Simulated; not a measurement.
# Single-point calculation, with input and output: ScAl$_{2}$

ScAl$_{2}$ (Fd-3m, 6 atoms in the cell), computed with DFT, PBE, plane waves, norm-conserving potentials, no spin polarisation.

The structure derives from a Materials Project entry. Figures and captions count atoms from 1; the log counts them from 0 in places.

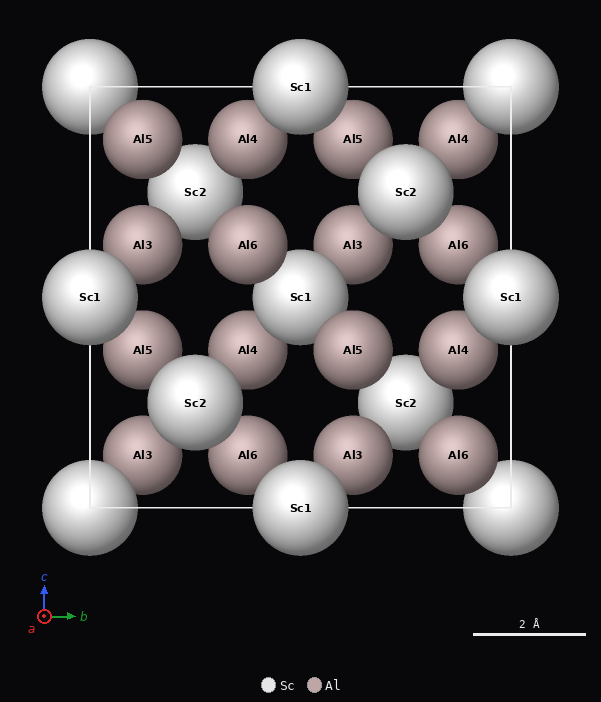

**Figure 1.** The structure as given in the input (spheres-only view of the cell 4 times as large as that of the calculation, set on its symmetry axes, along the a axis; atoms are numbered from 1 in the order of the input).

**Input**
```yaml
crystal:
  lattice:
    - [0.0, 3.7786727345, 3.7786727345]
    - [3.7786727345, 0.0, 3.7786727345]
    - [3.7786727345, 3.7786727345, 0.0]
  atoms:
    - { symbol: Sc, position: [0.5, 0.5, 0.5] }
    - { symbol: Sc, position: [0.75, 0.75, 0.75] }
    - { symbol: Al, position: [0.125, 0.125, 0.125] }
    - { symbol: Al, position: [0.625, 0.125, 0.125] }
    - { symbol: Al, position: [0.125, 0.625, 0.125] }
    - { symbol: Al, position: [0.125, 0.125, 0.625] }
kpoints:
  mp_grid: { grid: [8, 8, 8] }
hamiltonian:
  xc: pbe
  pseudopotentials: { kind: nc }
scf:
  occupations: { method: gaussian, width: 0.1 }
output:
  forces: true
  eigenvalues: true
  stress: true
```

Hardware: 1 thread of AMD EPYC (Zen 5), 64 GiB of memory available, shared host.

Launched with:
```bash
dft run input.yaml --threads 1 --pin off --max-ram 2560MiB --backend cpu --events-out ev --progress --plain --runs-dir out
```

**Log**
```
Engine: dft, x86_64-unknown-linux-gnu
Pseudopotentials: kind: nc
Pseudopotential: Sc, nc, valence charge 11, recommended cutoff 1061.244064 eV (normal), Sc.nc.paw (PseudoDojo's, or run here from an input of PseudoDojo's: the run reads no file of this project's for it)
Pseudopotential: Al, nc, valence charge 3, recommended cutoff 544.227725 eV (normal), Al.nc.paw
Functional definition: PBE
  parameter kappa = 0.804
  parameter beta = 0.06672455060314922
  exchange = pbe_x(kappa = kappa, mu = beta*pi^2/3)
  correlation = pbe_c(beta = beta)
Crystal: 6 atoms, lattice volume = 107.907 Å³
Basis set: ecut = 1061.244064 eV, 8393 PW (Γ), exchange–correlation on 120×120×120 points (8 copies of the dense FFT grid, shifted against one another)
Bands: 23, of which v1, the nominal top of the filled ones, is band 17 counted from 1 (16 counted from 0)
Symmetry: 48 space group operations
Space group: Fd-3m (ITA 227), of the structure as read, at distance tolerance 4.8e-5 Å
k-points: 29 of 512
Non-local potential: Sc, projectors of the file, l = 0: 2, l = 1: 2, l = 2: 2
Non-local potential: Al, projectors of the file, l = 0: 2, l = 1: 2, l = 2: 2
Initial density: superposition of atomic densities (chi_scale 0.1, normalization cell, long waves kept (reshape's long-wave potential 0.00 eV rms))
Initial wavefunctions: pseudopotential atomic-orbital guess
Functional: x = pbe(κ = 0.804, μ = 0.2195149727645171), c = pbe(β = 0.06672455060314922)
SCF iter   1: F=—  HF=-3305.974699 eV  |F-HF|=—  |Δ(HF+E_count)|=         —  Δρ=2.17e-2  dr2=5.82e-1  ethr=3.10e-3  ⟨swp⟩=6.6  Hψ=3511  notcnv=0
preconditioner: auto → Kerker (q_TF=auto, 2.251 Å⁻¹)  [metal: Δε(μ)=0.070 eV  Ē_g=5.170 eV  σ=0.100 eV  W_gap=0.35  n_scr=14 (ndim 8)  ℏωp=15.2 eV  f_vac=0.000  D(μ)=4.74/eV (n_scr^D=50)]
SCF iter   2: F=—  HF=-3305.871339 eV  |F-HF|=—  |Δ(HF+E_count)|=   1.03e-1  Δρ=1.25e-2  dr2=1.64e-1  ethr=1.71e-3  ⟨swp⟩=3.2  Hψ=1131  notcnv=0  defer=31
SCF iter   3: F=—  HF=-3305.829079 eV  |F-HF|=—  |Δ(HF+E_count)|=   4.23e-2  Δρ=3.72e-3  dr2=1.52e-2  ethr=4.83e-4  ⟨swp⟩=1.2  Hψ=642  notcnv=0  defer=31
SCF iter   4: F=—  HF=-3305.823957 eV  |F-HF|=—  |Δ(HF+E_count)|=   5.12e-3  Δρ=5.41e-4  dr2=2.84e-4  ethr=4.47e-5  ⟨swp⟩=2.8  Hψ=1155  notcnv=0  defer=31
SCF iter   5: F=—  HF=-3305.823902 eV  |F-HF|=—  |Δ(HF+E_count)|=   5.46e-5  Δρ=1.47e-4  dr2=4.36e-5  ethr=8.34e-7  ⟨swp⟩=2.0  Hψ=1106  notcnv=0  defer=31
SCF iter   6: F=—  HF=-3305.824067 eV  |F-HF|=—  |Δ(HF+E_count)|=   1.65e-4  Δρ=3.14e-5  dr2=1.13e-6  ethr=1.28e-7  ⟨swp⟩=2.3  Hψ=971  notcnv=0  defer=31
SCF iter   7: F=—  HF=-3305.824067 eV  |F-HF|=—  |Δ(HF+E_count)|=   1.59e-7  Δρ=1.19e-5  dr2=1.64e-7  ethr=2.94e-10  ⟨swp⟩=13.0  Hψ=3978  notcnv=0
SCF iter   8: F=-3305.824067 eV  HF=-3305.824067 eV  |F-HF|=1.02e-9  |Δ(HF+E_count)|=   2.76e-8  Δρ=1.50e-6  dr2=2.33e-9  ethr=2.94e-10  ⟨swp⟩=4.8  Hψ=2372  notcnv=0
SCF 1 converged in 8 iterations: F = -3305.824067 eV  dr2 = 2.33e-9
SCF converged after 8 iterations
Free energy (F): -3305.824067 eV
Harris-Foulkes:  -3305.824067 eV  (|F-HF|=1.02e-9)
Internal energy: -3305.799018 eV  (E = F + TS)
E sigma→0 (E₀):  -3305.811542 eV
Entropy (-TS):   -0.025049 eV (-4.175 meV/atom)
Fermi energy:    9.008548 eV
--- Per-component energies (eV) ---
  E_band       = -288.568473
  E_kinetic    = 1064.032758
  E_local      = -2416.121256  (includes V_loc(G=0)·N_el)
  E_nonlocal   = 175.650075
  E_hartree    = 728.878831
  E_xc         = -979.666409
  E_vxc        = -569.885993  (∫ρ·V_xc dr)
  E_ewald      = -1878.573017
  E_smearing   = -0.025049  (= −TS)
  E_closure    = 0.000000  (closes the sum)
  Σ components = -3305.824067   (vs F -3305.824067, Δ=0.00e0)
--- Forces (eV/Å), atoms counted from 1 ---
  atom   1  Sc     0.00000000    -0.00000000     0.00000000
  atom   2  Sc     0.00000000    -0.00000000     0.00000000
  atom   3  Al    -0.00000000     0.00000000     0.00000000
  atom   4  Al    -0.00000000    -0.00000000    -0.00000000
  atom   5  Al    -0.00000000     0.00000000     0.00000000
  atom   6  Al    -0.00000000     0.00000000    -0.00000000
  max |Σ_I F_I| component: 3.70e-17 eV/Å
--- Stress (GPa, compression-positive) ---
        0.981738       0.000000       0.000000
       -0.000000       0.981738       0.000000
        0.000000      -0.000000       0.981738
  P = ⅓ Tr σ = 0.9817 GPa (9.817 kbar)
--- Band table (eV; the first three rows and the last of 29) ---
  k-point 0: bands = ["-40.3591", "-40.3201", "-19.0366", "-19.0366", "-19.0366", "-18.9298", "-18.9298", "-18.9298", "-0.6682", "5.0299", "6.4910", "6.4910", "6.4910", "6.5841", "6.5841", "6.5841", "7.3160", "7.3160", "9.3783", "11.1252", "11.1252", "11.1252", "11.7869"]
  k-point 1: bands = ["-40.3580", "-40.3212", "-19.0386", "-19.0386", "-19.0365", "-18.9305", "-18.9279", "-18.9279", "-0.5540", "4.4992", "5.8925", "6.0951", "6.0951", "6.8208", "6.8208", "7.5263", "7.6057", "7.6057", "9.8158", "10.8294", "11.1456", "11.1456", "11.7305"]
  k-point 2: bands = ["-40.3550", "-40.3242", "-19.0431", "-19.0431", "-19.0366", "-18.9318", "-18.9235", "-18.9235", "-0.2237", "3.4698", "5.5562", "5.7102", "5.7102", "6.9738", "6.9738", "8.1695", "8.1695", "8.5247", "10.0930", "10.8378", "11.1846", "11.1846", "11.5074"]
  k-point 28: bands = ["-40.3396", "-40.3396", "-19.0624", "-19.0624", "-18.9844", "-18.9844", "-18.9058", "-18.9058", "1.5230", "1.5230", "4.0429", "4.0429", "7.4627", "7.4627", "7.4897", "7.4897", "9.4580", "9.4580", "10.0742", "10.0742", "10.8905", "10.8905", "12.2547"]
```

**Results in brief**

| quantity | value |
| --- | --- |
| outcome | converged |
| space group (tolerance 0.01 Å) | Fd-3m (227) |
| electrons treated | 34 |
| free energy | −3305.8241 eV |
| Fermi energy | 9.009 eV |
| gap on the k-point mesh | none (metallic) |
| pressure | 0.98 GPa |
| largest force (length of the vector) | under 0.001 eV/Å |
| wall time | 5.3 s |
| peak memory | 0.61 GiB |

**Remarks**

Settings chosen away from the usual ones: hamiltonian.pseudopotentials set to {"kind": "nc"}; basis.ecutwfc removed.
